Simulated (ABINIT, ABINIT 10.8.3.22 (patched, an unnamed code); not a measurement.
**How the form of the self-energy moves the gap of LiHF2 (R-3m)**

Aim: compare treatments of exchange, screening and correlation for the gap of LiHF2 (R-3m).

Calculated with ABINIT 10.8.3.22 (patched build); LDA and many-body steps on it, plane waves.

### 1. Set-up

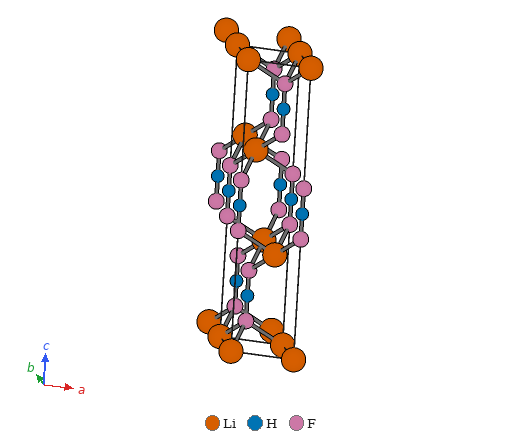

The starting structure, seen slightly off an axis (lithium orange, hydrogen blue, fluorine pink). 1×2×1 cells are drawn. This picture shows the conventional cell, with its axes. Bonds to atoms that aren't drawn are left out. Some periodic images of atoms are drawn too.

Structure file:

```cif
data_structure
_symmetry_space_group_name_H-M 'R-3m:H'
_symmetry_Int_Tables_number 166
_cell_length_a 2.9340
_cell_length_b 2.9340
_cell_length_c 13.1001
_cell_angle_alpha 90.000
_cell_angle_beta 90.000
_cell_angle_gamma 120.000
_cell_volume 97.66
loop_
_atom_site_label
_atom_site_type_symbol
_atom_site_symmetry_multiplicity
_atom_site_Wyckoff_symbol
_atom_site_fract_x
_atom_site_fract_y
_atom_site_fract_z
_atom_site_occupancy
Li1 Li 3 a 0.00000 0.00000 0.00000 1
H1 H 3 b 0.66667 0.33333 0.83333 1
F1 F 6 c 0.66667 0.33333 0.74664 1
```

The cell and positions are those that the Materials Project relaxed with its own functionals (PBE, PBE+U or r2SCAN), kept fixed.

### 2. Empty states on the mesh, 4×4×4 mesh, 67 bands

This step: ABINIT 10.8.3.22 (patched build); DFT, LDA, plane waves, norm-conserving pseudopotentials.

The sums over transitions need many empty states on a uniform mesh; this step solves for them.

Input file run.abi:

```
acell 3*1.0 Angstrom
rprim 
  1.466983587415 0.846963369091 4.366688724100
  -1.466983587415 0.846963369091 4.366688724100
  0.000000000000 -1.693926738182 4.366688724100
ntypat 3
znucl 3 1 9
natom 4
typat 1 2 3 3
xred 
  0.000000000000 0.000000000000 0.000000000000
  0.500000000000 0.500000000000 0.500000000000
  0.413301880000 0.413301880000 0.413301880000
  0.586698120000 0.586698120000 0.586698120000
pp_dirpath "pseudos"
pseudos "Li.upf, H.upf, F.upf"
ecut 36
ngkpt 4 4 4
nshiftk 1
shiftk 0 0 0
kptopt 1
chksymbreak 0
iscf -2
irdden 1
istwfk *1
nband 67
nbdbuf 6
tolwfr 1e-09
nstep 60
prtvol 0
indata_prefix "in"
outdata_prefix "out"
tmpdata_prefix "tmp"
```

Command:

```
> abinit run.abi > log
```

Numbers of over 12 decimals in the logs are rounded to 6 here.

Log:

```text
.Version 10.8.3.22 of ABINIT. v10.8.2 released Aug 2026.

 Symmetries : space group R-3 m (#166); Bravais hR (rhombohedral)
[... echo of the input left out ...]
== DATASET  1 ==================================================================
-   mpi_nproc: 1, omp_nthreads: -1 (-1 if OMP is not activated)

--- !DatasetInfo
iteration_state: {dtset: 1, }
dimensions: {natom: 4, nkpt: 13, mband: 67, nsppol: 1, nspinor: 1, nspden: 1, mpw: 2290, }
cutoff_energies: {ecut:  36.0, pawecutdg:  -1.0, }
[...]
2.34259    2.44070    2.46297    2.46297    2.53354    2.60404    2.61222    2.61222
   2.62393    2.62393    2.66346    2.67903    2.67903    2.67965    2.68392    2.69610
   2.69610    3.05716    3.05747
 prteigrs : prtvol=0 or 1, do not print more k-points.

== END DATASET(S) ==============================================================
================================================================================

 -outvars: echo values of variables after computation  --------
            nband          67
             nkpt          13
          spgroup         166
 [... the other variables as echoed above ...]

 Calculation completed.
```

It took 46 s on 1 MPI rank of Arm Neoverse V1, shared host; peak memory 0.09 GiB.

This step gave:

| Quantity | Value |
| --- | --- |
| gap | 8.102 eV |
| k of the valence top | 0.5, 0.5, 0.5 |
| k of the conduction bottom | 0, 0, 0 |
| least direct gap | 8.305 eV |
| k points computed | 13 |
| lowest point of the top converged band, above the valence top | 75.0071 eV |

On this mesh the gap is 8.102 eV.

The density comes from a self-consistent run that is not shown.

### 3. Screening, 4×4×4 mesh, 30 bands, screening to 114.3 eV

The RPA dielectric matrix is built and inverted for each q.

This step: RPA screening on LDA, plane waves, norm-conserving pseudopotentials.

Changes to run.abi since step 2:

```diff
@@ -22,10 +22,11 @@
 chksymbreak 0
-iscf -2
-irdden 1
 istwfk *1
-nband 67
-nbdbuf 6
-tolwfr 1e-09
-nstep 60
-prtvol 0
+occopt 1
+irdwfk 1
+optdriver 3
+nband 30
+ecuteps 4.2
+inclvkb 2
+awtr 1
+symchi 1
 indata_prefix "in"
```

Command:

```
> abinit run.abi > log
```

Log:

```text
.Version 10.8.3.22 of ABINIT. v10.8.2 released Aug 2026.

 Symmetries : space group R-3 m (#166); Bravais hR (rhombohedral)
[... echo of the input left out ...]
== DATASET  1 ==================================================================
-   mpi_nproc: 1, omp_nthreads: -1 (-1 if OMP is not activated)

--- !DatasetInfo
iteration_state: {dtset: 1, }
dimensions: {natom: 4, nkpt: 13, mband: 30, nsppol: 1, nspinor: 1, nspden: 1, mpw: 2290, }
cutoff_energies: {ecut:  36.0, pawecutdg:  -1.0, }
electrons: {nelect:   1.80000000E+01, charge:   0.00000000E+00, occopt:   1.00000000E+00, tsmear:   1.00000000E-02, }

 SCREENING: Calculation of the susceptibility and dielectric matrices

 Based on a program developped by R.W. Godby, V. Olevano, G. Onida, and L. Reining.
 Incorporated in ABINIT by V. Olevano, G.-M. Rignanese, and M. Torrent.
.Using double precision arithmetic ; gwpc =  8

[... cell and pseudopotentials left out ...]
--------------------------------------------------------------------------------

 ==== K-mesh for the wavefunctions ====
 Number of points in the irreducible wedge :    13
[... list of points left out ...]
 Together with 12 symmetry operations and time-reversal symmetry
 yields    64 points in the full Brillouin Zone.

 ==== Q-mesh for the screening function ====
 Number of points in the irreducible wedge :    13
[... list of points left out ...]
 Together with 12 symmetry operations and time-reversal symmetry
 yields    64 points in the full Brillouin Zone.

 setmesh: FFT mesh size selected  =    32x   32x   32
          total number of points  =        32768

 vcoul_init : cutoff-mode = AUXILIARY_FUNCTION
 q-points for optical limit:   1
     1)      0.000010    0.000020    0.000030

- screening: taking advantage of time-reversal symmetry
- Maximum band index for partially occupied states nbvw = 9
- Remaining bands to be divided among processors   nbcw = 21
- Number of bands treated by each node ~21

 Number of electrons calculated from density =   18.0000; Expected =   18.0000
 average of density, n =  0.081937
 r_s =    1.4283
 omega_plasma =   27.6119 [eV]

 calculating chi0 at frequencies [eV] :
  1    0.000000E+00    0.000000E+00
  2    0.000000E+00    2.761194E+01

--------------------------------------------------------------------------------
  q-point number  1        q = ( 0.000000, 0.000000, 0.000000) [r.l.u.]
--------------------------------------------------------------------------------
[... chi0 elements left out ...]
 For q-point:  0.000010 0.000020 0.000030
  dielectric constant =   1.8940
  dielectric constant without local fields =   1.9718

  Average fulfillment of the sum rule on Im[epsilon] for q-point    1 :     30.91  [%]
[... wings left out ...]
  q-point number  2        q = ( 0.250000, 0.000000, 0.000000) [r.l.u.]
--------------------------------------------------------------------------------
[... chi0 elements left out ...]
  Average fulfillment of the sum rule on Im[epsilon] for q-point    2 :     43.19  [%]

 [... 11 further q-points ...]
```

Wall time 42 s (1 MPI rank); peak memory 0.28 GiB.

This step gave:

- ε∞ with local fields, on this mesh, along the program's q direction: 1.894
- the same without local fields: 1.972
- plasma frequency: 27.61 eV
- plane waves in the screening matrix: 97

Local fields lower ε∞ by 4 %.

### 4. G0W0, Godby-Needs plasmon pole

The self-energy is evaluated for the states that the input lists, and the levels follow from it, in one-shot runs by the linearised quasiparticle equation.

This step: G0W0 on LDA, plane waves, norm-conserving pseudopotentials.

Changes to run.abi since step 3:

```diff
@@ -25,8 +25,17 @@
 irdwfk 1
-optdriver 3
+optdriver 4
 nband 30
+gwcalctyp 0
+ecutsigx 36
+symsigma 1
+nkptgw 2
+kptgw 
+  0.5000000000 0.5000000000 0.5000000000
+  0.0000000000 0.0000000000 0.0000000000
+bdgw 
+  8 11
+  8 11
 ecuteps 4.2
-inclvkb 2
-awtr 1
-symchi 1
+irdscr 1
+ppmodel 1
 indata_prefix "in"
```

Command:

```
> abinit run.abi > log
```

Log:

```text
.Version 10.8.3.22 of ABINIT. v10.8.2 released Aug 2026.

 Symmetries : space group R-3 m (#166); Bravais hR (rhombohedral)
[... echo of the input left out ...]
== DATASET  1 ==================================================================
-   mpi_nproc: 1, omp_nthreads: -1 (-1 if OMP is not activated)

--- !DatasetInfo
iteration_state: {dtset: 1, }
dimensions: {natom: 4, nkpt: 13, mband: 30, nsppol: 1, nspinor: 1, nspden: 1, mpw: 2290, }
cutoff_energies: {ecut:  36.0, pawecutdg:  -1.0, }
electrons: {nelect:   1.80000000E+01, charge:   0.00000000E+00, occopt:   1.00000000E+00, tsmear:   1.00000000E-02, }

 SIGMA: Calculation of the GW corrections

 Based on a program developped by R.W. Godby, V. Olevano, G. Onida, and L. Reining.
 Incorporated in ABINIT by V. Olevano, G.-M. Rignanese, and M. Torrent.
.Using double precision arithmetic ; gwpc =  8

[... cell and pseudopotentials left out ...]
--------------------------------------------------------------------------------

 ==== K-mesh for the wavefunctions ====
 Number of points in the irreducible wedge :    13
[... list of points left out ...]
 Together with 12 symmetry operations and time-reversal symmetry
 yields    64 points in the full Brillouin Zone.

 ==== Q-mesh for screening function ====
 Number of points in the irreducible wedge :    13
[... list of points left out ...]
 Together with 12 symmetry operations and time-reversal symmetry
 yields    64 points in the full Brillouin Zone.

 vcoul_init : cutoff-mode = AUXILIARY_FUNCTION
 q-points for optical limit:   1
     1)      0.000010    0.000020    0.000030
 setmesh: FFT mesh size selected  =    48x   48x   48
          total number of points  =       110592

 Number of electrons calculated from density =   18.0000; Expected =   18.0000
 average of density, n =  0.081937
 r_s =    1.4283
 omega_plasma =   27.6119 [eV]

 === KS Band Gaps ===
  >>>> For spin  1
   Minimum direct gap =   8.3056 [eV], located at k-point      :   0.0000  0.0000  0.0000
   Fundamental gap    =   8.1022 [eV], Top of valence bands at :   0.5000  0.5000  0.5000
                                       Bottom of conduction at :   0.0000  0.0000  0.0000
 SIGMA fundamental parameters:
 PLASMON POLE MODEL  1
 number of plane-waves for SigmaX                 2267
 number of plane-waves for SigmaC and W             97
 number of plane-waves for wavefunctions          2267
 number of bands                                    30
 number of independent spin polarizations            1
 number of spinorial components                      1
 number of k-points in IBZ                          13
 number of q-points in IBZ                          13
 number of symmetry operations                      12
 number of k-points in BZ                           64
 number of q-points in BZ                           64
 number of frequencies for dSigma/dE                 9
 frequency step for dSigma/dE [eV]                0.25
 number of omega for Sigma on real axis              0
 max omega for Sigma on real axis  [eV]           0.00
 zcut for avoiding poles [eV]                     0.10

 EPSILON^-1 parameters (SCR file):
 dimension of the eps^-1 matrix on file             97
 dimension of the eps^-1 matrix used                97
 number of plane-waves for wavefunctions          2267
 number of bands                                    30
 number of q-points in IBZ                          13
 number of frequencies                               2
 number of real frequencies                          1
 number of imag frequencies                          1

 matrix elements of self-energy operator (all in [eV])

 Perturbative Calculation

--- !SelfEnergy_ee
iteration_state: {dtset: 1, }
kpoint     : [   0.500,    0.500,    0.500, ]
spin       : 1
KS_gap     :    8.980
QP_gap     :   13.986
Delta_QP_KS:    5.006
data: !SigmaeeData |
     Band     E0 <VxcDFT>   SigX SigC(E0)      Z dSigC/dE  Sig(E)    E-E0       E
        8  -2.764 -22.870 -31.005   5.028   0.831  -0.203 -25.452  -2.582  -5.346
        9  -2.764 -22.870 -31.005   5.028   0.831  -0.203 -25.452  -2.582  -5.346
       10   6.216 -10.500  -5.353  -2.452   0.899  -0.112  -8.076   2.424   8.640
       11   9.482 -12.487  -6.738  -2.661   0.890  -0.123  -9.737   2.750  12.232

--- !SelfEnergy_ee
iteration_state: {dtset: 1, }
kpoint     : [   0.000,    0.000,    0.000, ]
spin       : 1
KS_gap     :    8.306
QP_gap     :   13.232
Delta_QP_KS:    4.926
data: !SigmaeeData |
     Band     E0 <VxcDFT>   SigX SigC(E0)      Z dSigC/dE  Sig(E)    E-E0       E
        8  -2.967 -22.668 -30.855   5.027   0.831  -0.204 -25.293  -2.625  -5.593
        9  -2.967 -22.668 -30.855   5.027   0.831  -0.204 -25.293  -2.625  -5.593
       10   5.338 -11.080  -6.071  -2.452   0.900  -0.112  -8.780   2.301   7.639
       11  10.038  -9.600  -3.792  -2.762   0.902  -0.109  -6.853   2.747  12.785

== END DATASET(S) ==============================================================
================================================================================

 -outvars: echo values of variables after computation  --------
           etotal      0.0000000000E+00
            nband          30
             nkpt          13
          spgroup         166
 [... the other variables as echoed above ...]

 Calculation completed.
```

The job ended after 6 s (1 MPI rank; peak memory 0.32 GiB).

This step gave:

```
G0W0 gap on the points computed              : 12.98 eV
starting gap on the mesh                     : 8.102 eV
k of the valence top                         : 0.5, 0.5, 0.5
k of the conduction bottom                   : 0, 0, 0
Z at the valence top                         : 0.831
Z at the conduction bottom                   : 0.9
least direct G0W0 gap on the computed points : 13.23 eV
```

The gap on the mesh goes from 8.10 eV to 12.98 eV, a correction of +4.88 eV.

### 5. G0W0, Engel-Farid plasmon pole

Changes to run.abi since step 4:

```diff
@@ -39,3 +39,3 @@
 irdscr 1
-ppmodel 1
+ppmodel 4
 indata_prefix "in"
```

Command:

```
> abinit run.abi > log
```

Log:

```text
.Version 10.8.3.22 of ABINIT. v10.8.2 released Aug 2026.

 Symmetries : space group R-3 m (#166); Bravais hR (rhombohedral)
[... echo of the input left out ...]
== DATASET  1 ==================================================================
-   mpi_nproc: 1, omp_nthreads: -1 (-1 if OMP is not activated)

--- !DatasetInfo
iteration_state: {dtset: 1, }
dimensions: {natom: 4, nkpt: 13, mband: 30, nsppol: 1, nspinor: 1, nspden: 1, mpw: 2290, }
cutoff_energies: {ecut:  36.0, pawecutdg:  -1.0, }
electrons: {nelect:   1.80000000E+01, charge:   0.00000000E+00, occopt:   1.00000000E+00, tsmear:   1.00000000E-02, }

 SIGMA: Calculation of the GW corrections

 Based on a program developped by R.W. Godby, V. Olevano, G. Onida, and L. Reining.
 Incorporated in ABINIT by V. Olevano, G.-M. Rignanese, and M. Torrent.
.Using double precision arithmetic ; gwpc =  8

[... cell and pseudopotentials left out ...]
--------------------------------------------------------------------------------

 ==== K-mesh for the wavefunctions ====
 Number of points in the irreducible wedge :    13
[... list of points left out ...]
 Together with 12 symmetry operations and time-reversal symmetry
 yields    64 points in the full Brillouin Zone.

 ==== Q-mesh for screening function ====
 Number of points in the irreducible wedge :    13
[... list of points left out ...]
 Together with 12 symmetry operations and time-reversal symmetry
 yields    64 points in the full Brillouin Zone.

 vcoul_init : cutoff-mode = AUXILIARY_FUNCTION
 q-points for optical limit:   1
     1)      0.000010    0.000020    0.000030
 setmesh: FFT mesh size selected  =    48x   48x   48
          total number of points  =       110592

 Number of electrons calculated from density =   18.0000; Expected =   18.0000
[...]
number of omega for Sigma on real axis              0
 max omega for Sigma on real axis  [eV]           0.00
 zcut for avoiding poles [eV]                     0.10

 EPSILON^-1 parameters (SCR file):
 dimension of the eps^-1 matrix on file             97
 dimension of the eps^-1 matrix used                97
 number of plane-waves for wavefunctions          2267
 number of bands                                    30
 number of q-points in IBZ                          13
 number of frequencies                               2
 number of real frequencies                          1
 number of imag frequencies                          1

 matrix elements of self-energy operator (all in [eV])

 Perturbative Calculation

--- !SelfEnergy_ee
iteration_state: {dtset: 1, }
kpoint     : [   0.500,    0.500,    0.500, ]
spin       : 1
KS_gap     :    8.980
QP_gap     :   14.004
Delta_QP_KS:    5.024
data: !SigmaeeData |
     Band     E0 <VxcDFT>   SigX SigC(E0)      Z dSigC/dE  Sig(E)    E-E0       E
        8  -2.764 -22.870 -31.005   5.048   0.848  -0.179 -25.487  -2.617  -5.380
        9  -2.764 -22.870 -31.005   5.048   0.848  -0.179 -25.487  -2.617  -5.380
       10   6.216 -10.500  -5.353  -2.501   0.910  -0.099  -8.092   2.407   8.624
[...]
--- !SelfEnergy_ee
iteration_state: {dtset: 1, }
kpoint     : [   0.000,    0.000,    0.000, ]
spin       : 1
KS_gap     :    8.306
QP_gap     :   13.247
Delta_QP_KS:    4.942
data: !SigmaeeData |
     Band     E0 <VxcDFT>   SigX SigC(E0)      Z dSigC/dE  Sig(E)    E-E0       E
[...]
10   5.338 -11.080  -6.071  -2.509   0.910  -0.098  -8.804   2.276   7.614
       11  10.038  -9.600  -3.792  -2.815   0.913  -0.095  -6.865   2.734  12.772

== END DATASET(S) ==============================================================
================================================================================

 -outvars: echo values of variables after computation  --------
           etotal      0.0000000000E+00
            nband          30
             nkpt          13
          spgroup         166
 [... the other variables as echoed above ...]

 Calculation completed.
```

Run time: 5 s. Hardware: 1 MPI rank; peak memory 0.32 GiB.

Numbers from this step:

```
G0W0 gap on the points computed              : 12.99 eV
starting gap on the mesh                     : 8.102 eV
k of the valence top                         : 0.5, 0.5, 0.5
k of the conduction bottom                   : 0, 0, 0
Z at the valence top                         : 0.848
Z at the conduction bottom                   : 0.91
least direct G0W0 gap on the computed points : 13.25 eV
```

Against G0W0 in ABINIT (4×4×4 mesh, 30 bands, screening to 114.3 eV, Godby-Needs plasmon pole), the gap moves by +0.009 eV.

### 6. G0W0, von der Linden-Horsch plasmon pole

Changes to run.abi since step 5:

```diff
@@ -39,3 +39,3 @@
 irdscr 1
-ppmodel 4
+ppmodel 3
 indata_prefix "in"
```

Command:

```
> abinit run.abi > log
```

Log:

```text
.Version 10.8.3.22 of ABINIT. v10.8.2 released Aug 2026.

 Symmetries : space group R-3 m (#166); Bravais hR (rhombohedral)
[... echo of the input left out ...]
== DATASET  1 ==================================================================
-   mpi_nproc: 1, omp_nthreads: -1 (-1 if OMP is not activated)

--- !DatasetInfo
iteration_state: {dtset: 1, }
dimensions: {natom: 4, nkpt: 13, mband: 30, nsppol: 1, nspinor: 1, nspden: 1, mpw: 2290, }
cutoff_energies: {ecut:  36.0, pawecutdg:  -1.0, }
[...]
Band     E0 <VxcDFT>   SigX SigC(E0)      Z dSigC/dE  Sig(E)    E-E0       E
[...]
10   5.338 -11.080  -6.071  -2.577   0.940  -0.063  -8.793   2.287   7.626
       11  10.038  -9.600  -3.792  -2.891   0.944  -0.059  -6.845   2.755  12.793

== END DATASET(S) ==============================================================
================================================================================

 -outvars: echo values of variables after computation  --------
           etotal      0.0000000000E+00
            nband          30
             nkpt          13
          spgroup         166
 [... the other variables as echoed above ...]

 Calculation completed.
```

Elapsed: 5 s, on 1 MPI rank; peak memory 0.32 GiB.

Numbers from this step:

```
G0W0 gap on the points computed              : 13.22 eV
starting gap on the mesh                     : 8.102 eV
k of the valence top                         : 0.5, 0.5, 0.5
k of the conduction bottom                   : 0, 0, 0
least direct G0W0 gap on the computed points : 13.49 eV
```

Against G0W0 in ABINIT (4×4×4 mesh, 30 bands, screening to 114.3 eV, Godby-Needs plasmon pole), the gap moves by +0.236 eV.

(Part 1 of 2 ends here.)

[Paths, hosts, dates, memory and timing lines, banners, echoed tables and standing remarks are left out of the program output.]

[Logs are printed without paths, hosts, clocks, repeated set-up lines and the standing remarks that a program may print on its own settings, such as how far it seeks lower states.]

[Runs of the session that timed out or met a known fault of the program may be left out.]

[Hosts, paths, dates, database ids (printed as entryN), source tags and the programs' standing remarks are cut or masked in the printed files.]

[G0W0 gaps are taken among the corrected bands and points alone; a level outside them can change the order at an edge.]

[Where the unnamed code stands beside ABINIT at settings called matched, ABINIT's density can come from a denser mesh and the files from another edition; pairs whose starting gaps differed by over 0.03 eV were left out, so agreement reads better than it is.]
